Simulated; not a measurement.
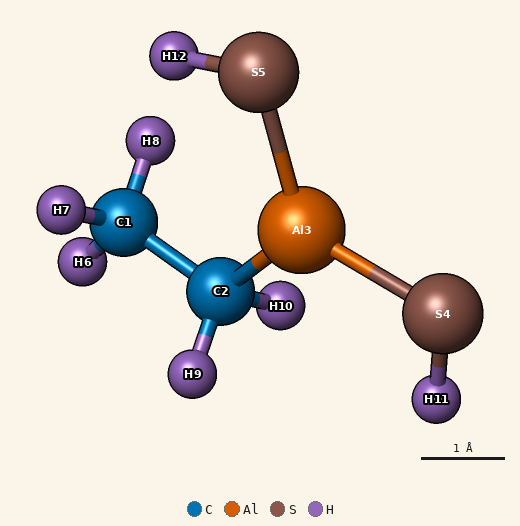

Figure 1. The input geometry (ball-and-stick view, seen at a tilt; atoms are numbered from 1 in the order of the input). Sticks mark near contacts.

Molecular dynamics, with input and output: C$_{2}$H$_{7}$AlS$_{2}$ (part 1 of 3)

- system: C$_{2}$H$_{7}$AlS$_{2}$, SMILES C[CH2][Al]([SH])[SH]
- method: RKS BLYP-d4/6-31G*

The geometry comes from this level: PBE0-D4/def2-TZVP. Figures and captions count atoms from 1; the log counts them from 0 in places.

### Log
```
Functional definition: BLYP
  name "BLYP"
  cite "Becke, Phys. Rev. A 38, 3098 (1988) doi:10.1103/PhysRevA.38.3098"
  cite "Lee, Yang & Parr, Phys. Rev. B 37, 785 (1988) doi:10.1103/PhysRevB.37.785"
  parameter beta = 0.0042
  parameter a = 0.04918
  parameter b = 0.132
  parameter c = 0.2533
  parameter d = 0.349
  exchange = b88_x(beta = beta)
  correlation = lyp_c(a = a, b = b, c = c, d = d)
1274 factors; their error is unknown
mean field evaluation 1: about -30444.2715 eV, gradient 6.5e1 eV
mean field evaluation 2: about -30424.2583 eV, gradient 1.0e2 eV
mean field evaluation 4: about -30455.0456 eV, gradient 8.3e0 eV
mean field evaluation 8: about -30455.2607 eV, gradient 1.3e-1 eV
mean field evaluation 16: about -30455.1906 eV, gradient 3.8e-4 eV
mean field -30455.19062224 eV, -1119.2076120977 hartree, gradient 1.1e-5 eV, S^2 0.000000; 0 other end points of the search recorded, 0 dependent functions left out
the calculation of the forces begins
reference -30455.19098922 eV, -1119.2076255841 hartree; 32, 32 occupied and 69, 69 virtual orbitals, 1274 factors
md step     0: t =     0.00 fs  T =   700.0 K  F+E_penalty+E_count = -30455.80453848 eV  E_kin = 0.904820 eV  conserved = -30454.89971848 eV  (30 SCF iters)
these checks for a lower state are left out or cut short: starts, cluster_reference, orbital_swaps, neighbouring_geometries, increment
1274 factors; their error is unknown
mean field -30455.13256921 eV, -1119.2054786882 hartree, gradient 2.5e-5 eV, S^2 0.000000; 0 other end points of the search recorded, 0 dependent functions left out
the calculation of the forces begins
reference -30455.13293670 eV, -1119.2054921933 hartree; 32, 32 occupied and 69, 69 virtual orbitals, 1274 factors
md step     1: t =     0.50 fs  T =   655.0 K  F+E_penalty+E_count = -30455.74591276 eV  E_kin = 0.846624 eV  conserved = -30454.89928885 eV  (29 SCF iters, 3 dispersion substeps)
[... from here on the SCF iterations and repeated set-up lines of each step are left out, up to the last step ...]
md step     2: t =     1.00 fs  T =   560.4 K  F+E_penalty+E_count = -30455.62110585 eV  E_kin = 0.724326 eV  conserved = -30454.89677985 eV  (30 SCF iters, 3 dispersion substeps)
md step     3: t =     1.50 fs  T =   448.1 K  F+E_penalty+E_count = -30455.47213870 eV  E_kin = 0.579253 eV  conserved = -30454.89288567 eV  (29 SCF iters, 3 dispersion substeps)
md step     4: t =     2.00 fs  T =   363.8 K  F+E_penalty+E_count = -30455.36000222 eV  E_kin = 0.470237 eV  conserved = -30454.88976502 eV  (29 SCF iters, 3 dispersion substeps)
md step     5: t =     2.50 fs  T =   342.4 K  F+E_penalty+E_count = -30455.33220506 eV  E_kin = 0.442629 eV  conserved = -30454.88957608 eV  (29 SCF iters, 3 dispersion substeps)
md step     6: t =     3.00 fs  T =   386.4 K  F+E_penalty+E_count = -30455.39180781 eV  E_kin = 0.499497 eV  conserved = -30454.89231067 eV  (30 SCF iters, 3 dispersion substeps)
md step     7: t =     3.50 fs  T =   465.4 K  F+E_penalty+E_count = -30455.49742559 eV  E_kin = 0.601588 eV  conserved = -30454.89583719 eV  (30 SCF iters, 3 dispersion substeps)
md step     8: t =     4.00 fs  T =   538.1 K  F+E_penalty+E_count = -30455.59362561 eV  E_kin = 0.695527 eV  conserved = -30454.89809854 eV  (30 SCF iters, 3 dispersion substeps)
md step     9: t =     4.50 fs  T =   575.0 K  F+E_penalty+E_count = -30455.64182123 eV  E_kin = 0.743294 eV  conserved = -30454.89852736 eV  (30 SCF iters, 3 dispersion substeps)
md step    10: t =     5.00 fs  T =   567.1 K  F+E_penalty+E_count = -30455.63067186 eV  E_kin = 0.732993 eV  conserved = -30454.89767845 eV  (30 SCF iters, 3 dispersion substeps)
md step    11: t =     5.50 fs  T =   520.7 K  F+E_penalty+E_count = -30455.56942401 eV  E_kin = 0.673097 eV  conserved = -30454.89632669 eV  (30 SCF iters, 3 dispersion substeps)
md step    12: t =     6.00 fs  T =   450.1 K  F+E_penalty+E_count = -30455.47674564 eV  E_kin = 0.581769 eV  conserved = -30454.89497655 eV  (30 SCF iters, 3 dispersion substeps)
md step    13: t =     6.50 fs  T =   370.5 K  F+E_penalty+E_count = -30455.37277982 eV  E_kin = 0.478968 eV  conserved = -30454.89381204 eV  (30 SCF iters, 3 dispersion substeps)
md step    14: t =     7.00 fs  T =   296.2 K  F+E_penalty+E_count = -30455.27575449 eV  E_kin = 0.382923 eV  conserved = -30454.89283196 eV  (31 SCF iters, 3 dispersion substeps)
md step    15: t =     7.50 fs  T =   239.4 K  F+E_penalty+E_count = -30455.20142195 eV  E_kin = 0.309411 eV  conserved = -30454.89201083 eV  (31 SCF iters, 3 dispersion substeps)
md step    16: t =     8.00 fs  T =   210.1 K  F+E_penalty+E_count = -30455.16300986 eV  E_kin = 0.271596 eV  conserved = -30454.89141405 eV  (31 SCF iters, 3 dispersion substeps)
md step    17: t =     8.50 fs  T =   215.6 K  F+E_penalty+E_count = -30455.16995963 eV  E_kin = 0.278731 eV  conserved = -30454.89122855 eV  (32 SCF iters, 3 dispersion substeps)
md step    18: t =     9.00 fs  T =   257.9 K  F+E_penalty+E_count = -30455.22503739 eV  E_kin = 0.333363 eV  conserved = -30454.89167411 eV  (31 SCF iters, 3 dispersion substeps)
md step    19: t =     9.50 fs  T =   331.3 K  F+E_penalty+E_count = -30455.32108400 eV  E_kin = 0.428222 eV  conserved = -30454.89286209 eV  (31 SCF iters, 3 dispersion substeps)
md step    20: t =    10.00 fs  T =   421.5 K  F+E_penalty+E_count = -30455.43954741 eV  E_kin = 0.544856 eV  conserved = -30454.89469159 eV  (31 SCF iters, 3 dispersion substeps)
md step    21: t =    10.50 fs  T =   507.1 K  F+E_penalty+E_count = -30455.55234268 eV  E_kin = 0.655500 eV  conserved = -30454.89684303 eV  (31 SCF iters, 3 dispersion substeps)
md step    22: t =    11.00 fs  T =   563.5 K  F+E_penalty+E_count = -30455.62722566 eV  E_kin = 0.728430 eV  conserved = -30454.89879536 eV  (31 SCF iters, 3 dispersion substeps)
md step    23: t =    11.50 fs  T =   569.8 K  F+E_penalty+E_count = -30455.63636582 eV  E_kin = 0.736549 eV  conserved = -30454.89981688 eV  (31 SCF iters, 3 dispersion substeps)
md step    24: t =    12.00 fs  T =   517.4 K  F+E_penalty+E_count = -30455.56782437 eV  E_kin = 0.668742 eV  conserved = -30454.89908277 eV  (31 SCF iters, 3 dispersion substeps)
md step    25: t =    12.50 fs  T =   418.7 K  F+E_penalty+E_count = -30455.43742800 eV  E_kin = 0.541205 eV  conserved = -30454.89622328 eV  (31 SCF iters, 3 dispersion substeps)
md step    26: t =    13.00 fs  T =   309.7 K  F+E_penalty+E_count = -30455.29254619 eV  E_kin = 0.400355 eV  conserved = -30454.89219159 eV  (31 SCF iters, 3 dispersion substeps)
md step    27: t =    13.50 fs  T =   237.3 K  F+E_penalty+E_count = -30455.19603230 eV  E_kin = 0.306691 eV  conserved = -30454.88934104 eV  (31 SCF iters, 3 dispersion substeps)
md step    28: t =    14.00 fs  T =   233.3 K  F+E_penalty+E_count = -30455.19124989 eV  E_kin = 0.301610 eV  conserved = -30454.88964023 eV  (31 SCF iters, 3 dispersion substeps)
md step    29: t =    14.50 fs  T =   295.0 K  F+E_penalty+E_count = -30455.27394686 eV  E_kin = 0.381294 eV  conserved = -30454.89265269 eV  (32 SCF iters, 3 dispersion substeps)
md step    30: t =    15.00 fs  T =   388.5 K  F+E_penalty+E_count = -30455.39826653 eV  E_kin = 0.502174 eV  conserved = -30454.89609225 eV  (31 SCF iters, 3 dispersion substeps)
md step    31: t =    15.50 fs  T =   473.0 K  F+E_penalty+E_count = -30455.50953839 eV  E_kin = 0.611419 eV  conserved = -30454.89811917 eV  (31 SCF iters, 3 dispersion substeps)
md step    32: t =    16.00 fs  T =   521.4 K  F+E_penalty+E_count = -30455.57235556 eV  E_kin = 0.673933 eV  conserved = -30454.89842236 eV  (31 SCF iters, 3 dispersion substeps)
md step    33: t =    16.50 fs  T =   525.8 K  F+E_penalty+E_count = -30455.57730515 eV  E_kin = 0.679682 eV  conserved = -30454.89762334 eV  (31 SCF iters, 3 dispersion substeps)
md step    34: t =    17.00 fs  T =   492.6 K  F+E_penalty+E_count = -30455.53314528 eV  E_kin = 0.636735 eV  conserved = -30454.89641030 eV  (31 SCF iters, 3 dispersion substeps)
md step    35: t =    17.50 fs  T =   434.5 K  F+E_penalty+E_count = -30455.45675813 eV  E_kin = 0.561595 eV  conserved = -30454.89516268 eV  (31 SCF iters, 3 dispersion substeps)
md step    36: t =    18.00 fs  T =   365.9 K  F+E_penalty+E_count = -30455.36697404 eV  E_kin = 0.472986 eV  conserved = -30454.89398809 eV  (31 SCF iters, 3 dispersion substeps)
md step    37: t =    18.50 fs  T =   301.3 K  F+E_penalty+E_count = -30455.28230940 eV  E_kin = 0.389419 eV  conserved = -30454.89289041 eV  (31 SCF iters, 3 dispersion substeps)
md step    38: t =    19.00 fs  T =   254.0 K  F+E_penalty+E_count = -30455.22030441 eV  E_kin = 0.328371 eV  conserved = -30454.89193319 eV  (32 SCF iters, 3 dispersion substeps)
md step    39: t =    19.50 fs  T =   235.8 K  F+E_penalty+E_count = -30455.19614812 eV  E_kin = 0.304840 eV  conserved = -30454.89130791 eV  (31 SCF iters, 3 dispersion substeps)
md step    40: t =    20.00 fs  T =   254.0 K  F+E_penalty+E_count = -30455.21959698 eV  E_kin = 0.328324 eV  conserved = -30454.89127297 eV  (32 SCF iters, 3 dispersion substeps)
md step    41: t =    20.50 fs  T =   308.7 K  F+E_penalty+E_count = -30455.29107765 eV  E_kin = 0.399078 eV  conserved = -30454.89199957 eV  (31 SCF iters, 3 dispersion substeps)
md step    42: t =    21.00 fs  T =   391.3 K  F+E_penalty+E_count = -30455.39919267 eV  E_kin = 0.505736 eV  conserved = -30454.89345666 eV  (31 SCF iters, 3 dispersion substeps)
md step    43: t =    21.50 fs  T =   484.3 K  F+E_penalty+E_count = -30455.52137316 eV  E_kin = 0.625961 eV  conserved = -30454.89541230 eV  (31 SCF iters, 3 dispersion substeps)
md step    44: t =    22.00 fs  T =   564.9 K  F+E_penalty+E_count = -30455.62774557 eV  E_kin = 0.730252 eV  conserved = -30454.89749379 eV  (30 SCF iters, 3 dispersion substeps)
md step    45: t =    22.50 fs  T =   609.8 K  F+E_penalty+E_count = -30455.68743348 eV  E_kin = 0.788264 eV  conserved = -30454.89916948 eV  (31 SCF iters, 3 dispersion substeps)
md step    46: t =    23.00 fs  T =   601.6 K  F+E_penalty+E_count = -30455.67735237 eV  E_kin = 0.777660 eV  conserved = -30454.89969275 eV  (31 SCF iters, 3 dispersion substeps)
md step    47: t =    23.50 fs  T =   538.0 K  F+E_penalty+E_count = -30455.59371086 eV  E_kin = 0.695416 eV  conserved = -30454.89829511 eV  (30 SCF iters, 3 dispersion substeps)
md step    48: t =    24.00 fs  T =   439.1 K  F+E_penalty+E_count = -30455.46251563 eV  E_kin = 0.567584 eV  conserved = -30454.89493198 eV  (31 SCF iters, 3 dispersion substeps)
md step    49: t =    24.50 fs  T =   345.8 K  F+E_penalty+E_count = -30455.33813770 eV  E_kin = 0.447027 eV  conserved = -30454.89111054 eV  (31 SCF iters, 3 dispersion substeps)
these checks for a lower state are left out or cut short: starts, cluster_reference, orbital_swaps, neighbouring_geometries, increment
1274 factors; their error is unknown
mean field -30454.69928303 eV, -1119.1895557149 hartree, gradient 9.3e-6 eV, S^2 0.000000; 0 other end points of the search recorded, 0 dependent functions left out
the calculation of the forces begins
reference -30454.69965944 eV, -1119.1895695476 hartree; 32, 32 occupied and 69, 69 virtual orbitals, 1274 factors
1274 factors; their error is unknown
mean field evaluation 416: about -30454.6993 eV, gradient 3.0e-5 eV
mean field -30454.69928303 eV, -1119.1895557149 hartree, gradient 3.0e-5 eV, S^2 0.000000; 1 other end points of the search recorded, 0 dependent functions left out
the calculation of the forces begins
reference -30454.69965944 eV, -1119.1895695476 hartree; 32, 32 occupied and 69, 69 virtual orbitals, 1274 factors
md step    50: t =    25.00 fs  T =   301.8 K  F+E_penalty+E_count = -30455.27947965 eV  E_kin = 0.390132 eV  conserved = -30454.88934808 eV  (31 SCF iters, 3 dispersion substeps)
```

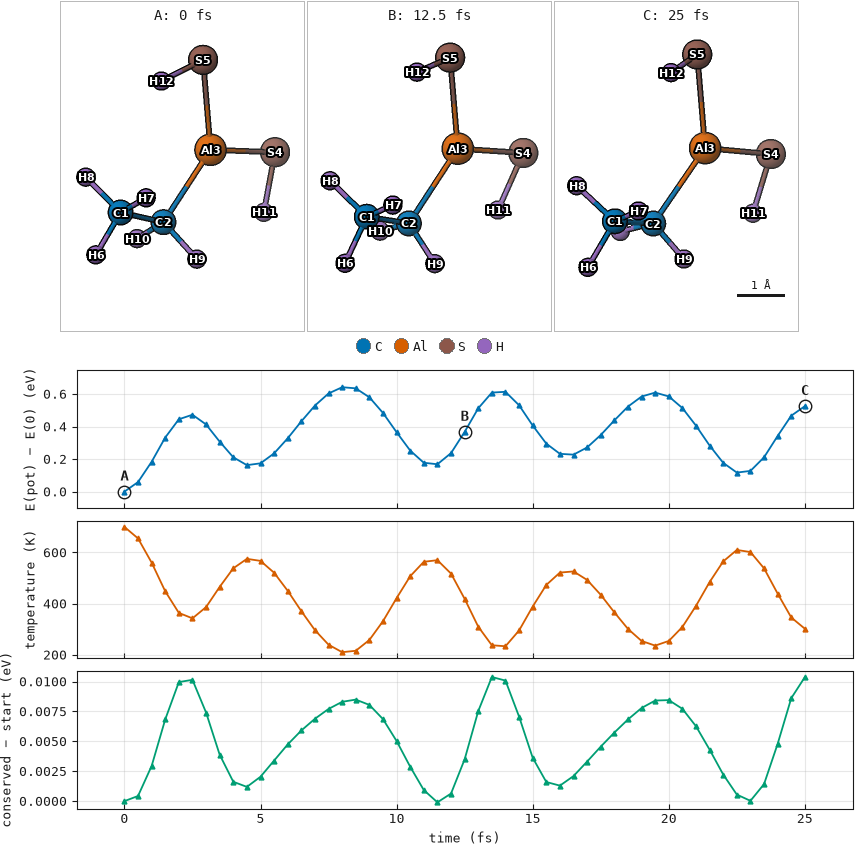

Figure 2. Frames of the molecular dynamics (ball-and-stick, seen at a tilt) above the curves, on which the letters mark them. The trajectory kept here has 51 frames over 25 fs. The temperature starts at 700 K, ranges from 210 to 700 K and averages 397 K over the second half. The potential energy ends 0.525 eV above its first value. The conserved quantity stays within 0.01 eV. After an unweighted best fit of the last frame on the first, the root-mean-square displacement is 0.20 Å, and H12 has moved furthest (0.39 Å).

```
Total energy: -30455.27985606 eV, -1119.2108913800 hartree
Atom 0 at     0.041351     1.430660     1.061922 Å, force    -4.750603    -1.659981     3.127498 eV/Å
Atom 1 at    -0.048366    -0.135508     0.895590 Å, force    -2.131017     2.179118    -2.234670 eV/Å
Atom 2 at     0.051836    -0.890599    -0.992431 Å, force    -0.270454     0.053259     0.481504 eV/Å
Atom 3 at     0.220486    -3.119608    -1.261920 Å, force    -0.017205     0.354036     0.144644 eV/Å
Atom 4 at    -0.196331     0.258050    -2.885406 Å, force     0.064150    -0.258999    -0.105518 eV/Å
Atom 5 at     0.009262     1.762815     2.184143 Å, force     0.181107    -0.638537    -1.494834 eV/Å
Atom 6 at     0.823678     1.871111     0.637164 Å, force     3.875356     1.875276    -2.025075 eV/Å
Atom 7 at    -0.891048     1.902976     0.622838 Å, force     0.707731    -0.371049     0.219429 eV/Å
Atom 8 at     0.662681    -0.663077     1.395598 Å, force     2.665371    -1.474568     1.928423 eV/Å
Atom 9 at    -1.000109    -0.454094     1.338967 Å, force    -0.312418    -0.191019    -0.077924 eV/Å
Atom 10 at     0.149910    -3.348850     0.088183 Å, force     0.003789    -0.001279    -0.144911 eV/Å
Atom 11 at     0.138467     1.474397    -2.386116 Å, force    -0.015810     0.133743     0.181434 eV/Å
Dipole moment:     0.065893     0.327521     0.588850 e Å
```

### Trajectory as extended XYZ (Å, eV, eV/Å), 38 of the 51 frames kept, from step=0 to step=50
```
12
Properties=species:S:1:pos:R:3:forces:R:3 step=0 time_fs=0.0 energy=-30455.80454 temperature=700.0
C    -0.0593    1.3943    0.8819   -0.0147   0.1763  -0.0248
C     0.0544   -0.1278    0.8291    0.0167  -0.2337  -0.0284
Al    0.0318   -0.9248   -0.9552    0.0003   0.0227   0.0430
S     0.1870   -3.0797   -1.2886   -0.0001  -0.3132  -0.5144
S    -0.1506    0.2616   -2.7810   -0.0142  -0.1659  -0.5643
H    -0.0401    1.7686    1.9094    0.0055   0.1376   0.3437
H     0.7621    1.8800    0.3479    0.2642   0.1742  -0.1595
H    -0.9905    1.7462    0.4296   -0.3013   0.1313  -0.1332
H     0.9763   -0.4594    1.3229    0.2813  -0.0913   0.1611
H    -0.7571   -0.5916    1.4036   -0.2480  -0.1316   0.1859
H     0.2715   -3.3386    0.0281    0.0363  -0.1606   0.4863
H    -0.2086    1.4161   -2.0938   -0.0261   0.4543   0.2046
12
Properties=species:S:1:pos:R:3:forces:R:3 step=1 time_fs=0.5 energy=-30455.74591 temperature=655.0
C    -0.0545    1.3935    0.8837   -1.2326   0.0411   0.9153
C     0.0543   -0.1279    0.8305   -0.6639   0.0372  -0.4093
Al    0.0318   -0.9244   -0.9562    0.0196   0.0339   0.0317
S     0.1878   -3.0809   -1.2885   -0.0150  -0.2392  -0.6602
S    -0.1515    0.2612   -2.7822   -0.0133  -0.2884  -0.6421
H    -0.0404    1.7794    1.9256    0.0153  -0.0973  -0.1226
H     0.7406    1.8676    0.3685    1.2048   0.6957  -0.7586
H    -0.9935    1.7607    0.4366   -0.0675  -0.0123  -0.0418
H     0.9479   -0.4446    1.3279    1.0591  -0.4005   0.5349
H    -0.7595   -0.5951    1.3959   -0.3248  -0.1213   0.2049
H     0.2665   -3.3128    0.0268    0.0485  -0.2231   0.6655
H    -0.2001    1.4172   -2.1075   -0.0303   0.5741   0.2824
12
Properties=species:S:1:pos:R:3:forces:R:3 step=3 time_fs=1.5 energy=-30455.47214 temperature=448.1
C    -0.0460    1.3918    0.8880   -3.6325  -0.3512   2.6088
C     0.0536   -0.1281    0.8329   -1.9657   0.4970  -1.1472
Al    0.0317   -0.9236   -0.9582    0.0676   0.0555   0.0148
S     0.1893   -3.0834   -1.2884   -0.0330  -0.1360  -0.7792
S    -0.1532    0.2604   -2.7849   -0.0216  -0.4160  -0.7230
H    -0.0409    1.7998    1.9562    0.0520  -0.4883  -0.8532
H     0.7086    1.8490    0.4025    3.0669   1.7560  -1.9336
H    -0.9993    1.7892    0.4507    0.3634  -0.2869   0.1066
H     0.9005   -0.4187    1.3428    2.4726  -0.9580   1.2928
H    -0.7667   -0.6029    1.3818   -0.4011  -0.0640   0.1986
H     0.2568   -3.2628    0.0293    0.0598  -0.3017   0.8502
H    -0.1833    1.4237   -2.1326   -0.0285   0.6936   0.3644
```

Run time: the run behind this (12 atoms in its input) needed 68 s of wall time on 4 threads of Arm Neoverse V2. Command: `dft run in.yaml --threads 4 --pin off --events-out ev --progress --plain --max-ram 10444MiB`. The host was shared, so the time is rough. The program was a development build.
